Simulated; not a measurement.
# C2H5NO: single points with varied inputs

Aim: run C2H5NO under a spread of inputs, and see what each costs and gives.

Computed with an electronic-structure code, Gaussian basis. Level: the settings change from run to run.

## Step 1: The relaxed structure

The geometry comes from an earlier relaxation with PBE0-D4 in a triple-zeta def2 set; it is a stationary point, not always the lowest conformer.

SMILES `CC(N)=O`, 9 atoms, charge 0, spin multiplicity 1.

Atoms are counted from 1 here; the program's logs count them from 0.

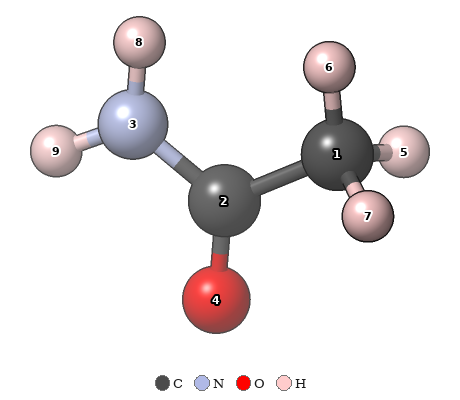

The structure; carbon dark grey, nitrogen light blue, oxygen red, hydrogen pink; atoms are numbered from 1 in the order of the file.

Coordinates:

```xyz
9

C    -0.5056    0.8013   -0.5473
C     0.4633   -0.3203   -0.2637
N     0.3775   -0.8727    0.9731
O     1.2612   -0.7070   -1.0901
H    -1.1787    0.4812   -1.3445
H    -1.0969    1.1036    0.3179
H     0.0567    1.6584   -0.9185
H    -0.2840   -0.5580    1.6569
H     0.9950   -1.6330    1.1993
```

## Step 2: CAM-B3LYP/STO-3G

Set apart from the defaults: a point charge of 0.50 e beside it.

Contents of in.yaml:

```yaml
crystal:
  periodic: [false, false, false]
  atoms:
    - {symbol: C, position_ang: [-0.505560, 0.801284, -0.547307]}
    - {symbol: C, position_ang: [0.463337, -0.320312, -0.263731]}
    - {symbol: N, position_ang: [0.377470, -0.872695, 0.973105]}
    - {symbol: O, position_ang: [1.261172, -0.706954, -1.090127]}
    - {symbol: H, position_ang: [-1.178703, 0.481224, -1.344537]}
    - {symbol: H, position_ang: [-1.096878, 1.103615, 0.317917]}
    - {symbol: H, position_ang: [0.056718, 1.658409, -0.918469]}
    - {symbol: H, position_ang: [-0.284031, -0.557979, 1.656862]}
    - {symbol: H, position_ang: [0.994974, -1.632990, 1.199288]}
basis:
  gaussian: {orbitals: STO-3G, point_charges: [{charge: 0.50, position_ang: [6.002, -0.708, -0.606]}]}
hamiltonian: {xc: {name: CAM-B3LYP}}
output: {forces: true}
```

Run with:

```sh
> dft run in.yaml --threads 4 --pin off --events-out ev --progress --plain --max-ram 10444MiB
```

The program printed, cut to the lines that bear on the results:

```text
Functional definition: CAM-B3LYP
  name "CAM-B3LYP"
  cite "Yanai, Tew & Handy, Chem. Phys. Lett. 393, 51 (2004) doi:10.1016/j.cplett.2004.06.011"
  cite "Iikura, Tsuneda, Yanai & Hirao, J. Chem. Phys. 115, 3540 (2001) doi:10.1063/1.1383587"
  cite "Becke, Phys. Rev. A 38, 3098 (1988) doi:10.1103/PhysRevA.38.3098"
  cite "Lee, Yang & Parr, Phys. Rev. B 37, 785 (1988) doi:10.1103/PhysRevB.37.785"
  cite "Vosko, Wilk & Nusair, Can. J. Phys. 58, 1200 (1980) doi:10.1139/p80-159"
[...]
  # Exact exchange under (alpha + beta erf(omega r))/r, Becke's under what is left of 1/r.
[...]
352 factors; integrals over basis functions are off by at most 3.3e-5 eV
133 factors; integrals over basis functions are off by at most 2.1e-6 eV
[...]
mean field -5614.67212731 eV, -206.3353949172 hartree, gradient 2.5e-5 eV, S^2 0.000000; 0 other end points of the search recorded, 0 dependent functions left out
[...]
reference -5614.67220928 eV, -206.3353979296 hartree; 16, 16 occupied and 9, 9 virtual orbitals, 352 factors
Total energy: -5614.67220928 eV, -206.3353979296 hartree
Atom 0 at    -0.505560     0.801284    -0.547307 Å, force    -1.025651     1.061787    -0.179021 eV/Å
Atom 1 at     0.463337    -0.320312    -0.263731 Å, force    -1.083299     1.204420    -0.280673 eV/Å
Atom 2 at     0.377470    -0.872695     0.973105 Å, force    -0.137632    -0.513768     1.560526 eV/Å
Atom 3 at     1.261172    -0.706954    -1.090127 Å, force     2.833679    -1.344171    -2.723757 eV/Å
Atom 4 at    -1.178703     0.481224    -1.344537 Å, force    -0.265428     0.009795    -0.162316 eV/Å
Atom 5 at    -1.096878     1.103615     0.317917 Å, force    -0.088685     0.049423     0.167092 eV/Å
Atom 6 at     0.056718     1.658409    -0.918469 Å, force     0.048789     0.316640    -0.065053 eV/Å
Atom 7 at    -0.284031    -0.557979     1.656862 Å, force    -1.023495     0.376276     1.182319 eV/Å
Atom 8 at     0.994974    -1.632990     1.199288 Å, force     0.778871    -1.160392     0.523364 eV/Å
Dipole moment:    -0.325883     0.055020     0.488729 e Å
```

Wall time 0.45 s (4 threads of Arm Neoverse V1, shared host).

Largest force 4.154 eV/Å, dipole 2.83 D.

## Step 3: B2PLYP/aug-cc-pVDZ

This run has relativity set to scalar.

in.yaml: that of step 2 with these lines changed.

```diff
@@ -13,4 +13,3 @@
 basis:
-  gaussian: {orbitals: STO-3G, point_charges: [{charge: 0.50, position_ang: [6.002, -0.708, -0.606]}]}
-hamiltonian: {xc: {name: CAM-B3LYP}}
-output: {forces: true}
+  gaussian: {orbitals: aug-cc-pVDZ}
+hamiltonian: {xc: {name: B2PLYP}, pseudopotentials: {relativity: scalar}}
```

Launched as before.

The program printed, cut to the lines that bear on the results:

```text
Functional definition: B2PLYP
  name "B2PLYP"
  cite "Grimme, J. Chem. Phys. 124, 034108 (2006) doi:10.1063/1.2148954"
  cite "Becke, Phys. Rev. A 38, 3098 (1988) doi:10.1103/PhysRevA.38.3098"
  cite "Lee, Yang & Parr, Phys. Rev. B 37, 785 (1988) doi:10.1103/PhysRevB.37.785"
[...]
1344 factors; integrals over basis functions are off by at most 4.8e-4 eV
[...]
mean field -5685.44024961 eV, -208.9360754434 hartree, gradient 3.2e-6 eV, S^2 0.000000; 0 other end points of the search recorded, 0 dependent functions left out
4 core orbitals not correlated: weight in the atoms' cores, before any rotation towards them, 1.000 or more for the frozen orbitals, at most 0.000 for the correlated occupied ones
reference -5685.44043265 eV, -208.9360821699 hartree; 12, 12 occupied and 121, 121 virtual orbitals, 1344 factors
second order -21.90309160 eV of doubles, -0.00000000 eV of singles
Total energy: -5691.35426738 eV, -209.1534115878 hartree
Relativity: scalar
```

Run time: 2.4 s. Hardware: 4 threads of Arm Neoverse V1, shared host; peak memory 0.29 GiB.

## Step 4: B3LYP/aug-cc-pVDZ

Options: D3(BJ) with three-body dispersion, the search for lower states set to full.

in.yaml: that of step 3 with these lines changed.

```diff
@@ -14,2 +14,4 @@
   gaussian: {orbitals: aug-cc-pVDZ}
-hamiltonian: {xc: {name: B2PLYP}, pseudopotentials: {relativity: scalar}}
+hamiltonian: {xc: {name: B3LYP}, dispersion: d3bjatm}
+scf: {lower_state_search: full}
+output: {forces: true}
```

Same command.

The program printed, cut to the lines that bear on the results:

```text
Functional definition: B3LYP
  name "B3LYP"
  cite "Stephens, Devlin, Chabalowski & Frisch, J. Phys. Chem. 98, 11623 (1994) doi:10.1021/j100096a001"
  cite "Becke, Phys. Rev. A 38, 3098 (1988) doi:10.1103/PhysRevA.38.3098"
  cite "Lee, Yang & Parr, Phys. Rev. B 37, 785 (1988) doi:10.1103/PhysRevB.37.785"
  cite "Vosko, Wilk & Nusair, Can. J. Phys. 58, 1200 (1980) doi:10.1139/p80-159"
[...]
1187 factors; their error is unknown
[...]
mean field -5694.00455242 eV, -209.2508077665 hartree, gradient 6.2e-5 eV, S^2 0.000000; 1 other end points of the search recorded, 0 dependent functions left out
[...]
reference -5694.00485807 eV, -209.2508189990 hartree; 16, 16 occupied and 121, 121 virtual orbitals, 1187 factors
Total energy: -5694.24012650 eV, -209.2594649543 hartree
Atom 0 at    -0.505560     0.801284    -0.547307 Å, force    -0.045532     0.066007    -0.040808 eV/Å
Atom 1 at     0.463337    -0.320312    -0.263731 Å, force    -0.480608     0.378538     0.225445 eV/Å
Atom 2 at     0.377470    -0.872695     0.973105 Å, force     0.006057    -0.155833     0.291988 eV/Å
Atom 3 at     1.261172    -0.706954    -1.090127 Å, force     0.692954    -0.347622    -0.691050 eV/Å
Atom 4 at    -1.178703     0.481224    -1.344537 Å, force    -0.148217    -0.061927    -0.161659 eV/Å
Atom 5 at    -1.096878     1.103615     0.317917 Å, force    -0.118250     0.053012     0.188957 eV/Å
Atom 6 at     0.056718     1.658409    -0.918469 Å, force     0.112442     0.185640    -0.073804 eV/Å
Atom 7 at    -0.284031    -0.557979     1.656862 Å, force    -0.145499     0.056012     0.180682 eV/Å
Atom 8 at     0.994974    -1.632990     1.199288 Å, force     0.126653    -0.173829     0.080249 eV/Å
Dipole moment:    -0.476656     0.144299     0.639740 e Å
```

Run time: 2.2 s. Hardware: 4 threads of Arm Neoverse V1, shared host; peak memory 0.28 GiB.

Largest force 1.039 eV/Å, dipole 3.89 D.

## Step 5: revPBE/aug-cc-pVTZ

This run has multiplicity 3, atoms shaken by 0.03 Å, a point charge of 2.00 e beside it, D3(BJ) with three-body dispersion, relativity set to none.

Contents of in.yaml:

```yaml
crystal:
  periodic: [false, false, false]
  atoms:
    - {symbol: C, position_ang: [-0.517887, 0.779014, -0.544904]}
    - {symbol: C, position_ang: [0.448350, -0.357888, -0.221665]}
    - {symbol: N, position_ang: [0.323309, -0.917141, 0.937220]}
    - {symbol: O, position_ang: [1.273019, -0.723685, -1.083759]}
    - {symbol: H, position_ang: [-1.208010, 0.481033, -1.332317]}
    - {symbol: H, position_ang: [-1.122510, 1.143079, 0.315488]}
    - {symbol: H, position_ang: [0.113346, 1.690345, -0.933612]}
    - {symbol: H, position_ang: [-0.290651, -0.596583, 1.678971]}
    - {symbol: H, position_ang: [1.021589, -1.606921, 1.186782]}
basis:
  gaussian: {orbitals: aug-cc-pVTZ, point_charges: [{charge: 2.00, position_ang: [4.858, -0.525, 0.391]}]}
magnetization: {spin_polarized: true, initial_magnetization: 2}
hamiltonian: {xc: {name: revPBE}, dispersion: d3bjatm, pseudopotentials: {relativity: none}}
```

Launched as before.

The program printed, cut to the lines that bear on the results:

```text
Functional definition: revPBE
  name "revPBE"
  cite "Zhang & Yang, Phys. Rev. Lett. 80, 890 (1998) doi:10.1103/PhysRevLett.80.890"
  cite "Perdew, Burke & Ernzerhof, Phys. Rev. Lett. 77, 3865 (1996) doi:10.1103/PhysRevLett.77.3865"
[...]
1138 factors; their error is unknown
[...]
a density is far from that of the atoms, so the factors are made again for it
1884 factors; integrals over basis functions are off by at most 9.1e-4 eV
mean field -5694.38954170 eV, -209.2649558617 hartree, gradient 8.4e-6 eV, S^2 2.003288; 0 other end points of the search recorded, 0 dependent functions left out
reference -5694.38964439 eV, -209.2649596352 hartree; 17, 15 occupied and 282, 284 virtual orbitals, 1884 factors
Total energy: -5694.76525001 eV, -209.2787628873 hartree
```

Run time: 18 s. Hardware: 4 threads of Arm Neoverse V1, shared host; peak memory 1.3 GiB.

⟨S²⟩ 2.003.

## Step 6: r2SCAN50/pcseg-2

This run has D4 dispersion.

Contents of in.yaml:

```yaml
crystal:
  periodic: [false, false, false]
  atoms:
    - {symbol: C, position_ang: [-0.505560, 0.801284, -0.547307]}
    - {symbol: C, position_ang: [0.463337, -0.320312, -0.263731]}
    - {symbol: N, position_ang: [0.377470, -0.872695, 0.973105]}
    - {symbol: O, position_ang: [1.261172, -0.706954, -1.090127]}
    - {symbol: H, position_ang: [-1.178703, 0.481224, -1.344537]}
    - {symbol: H, position_ang: [-1.096878, 1.103615, 0.317917]}
    - {symbol: H, position_ang: [0.056718, 1.658409, -0.918469]}
    - {symbol: H, position_ang: [-0.284031, -0.557979, 1.656862]}
    - {symbol: H, position_ang: [0.994974, -1.632990, 1.199288]}
basis:
  gaussian: {orbitals: pcseg-2}
hamiltonian: {xc: {name: r2SCAN50}, dispersion: d4}
```

Launched as before.

The program printed, cut to the lines that bear on the results:

```text
Functional definition: r2SCAN50
  name "r2SCAN50"
  cite "Bursch, Neugebauer, Ehlert & Grimme, J. Chem. Phys. 156, 134105 (2022) doi:10.1063/5.0086040"
  cite "Furness, Kaplan, Ning, Perdew & Sun, J. Phys. Chem. Lett. 11, 8208 (2020) doi:10.1021/acs.jpclett.0c02405"
  cite "Furness, Kaplan, Ning, Perdew & Sun, J. Phys. Chem. Lett. 11, 9248 (2020) doi:10.1021/acs.jpclett.0c03077"
  parent r2scan
[...]
962 factors; their error is unknown
[...]
mean field -5690.71449388 eV, -209.1299003453 hartree, gradient 2.1e-5 eV, S^2 0.000000; 0 other end points of the search recorded, 0 dependent functions left out
reference -5690.71450095 eV, -209.1299006050 hartree; 16, 16 occupied and 174, 174 virtual orbitals, 962 factors
Total energy: -5690.75313613 eV, -209.1313204218 hartree
```

Run time: 2.8 s. Hardware: 4 threads of Arm Neoverse V1, shared host; peak memory 0.38 GiB.

[end of part 1 of 2]
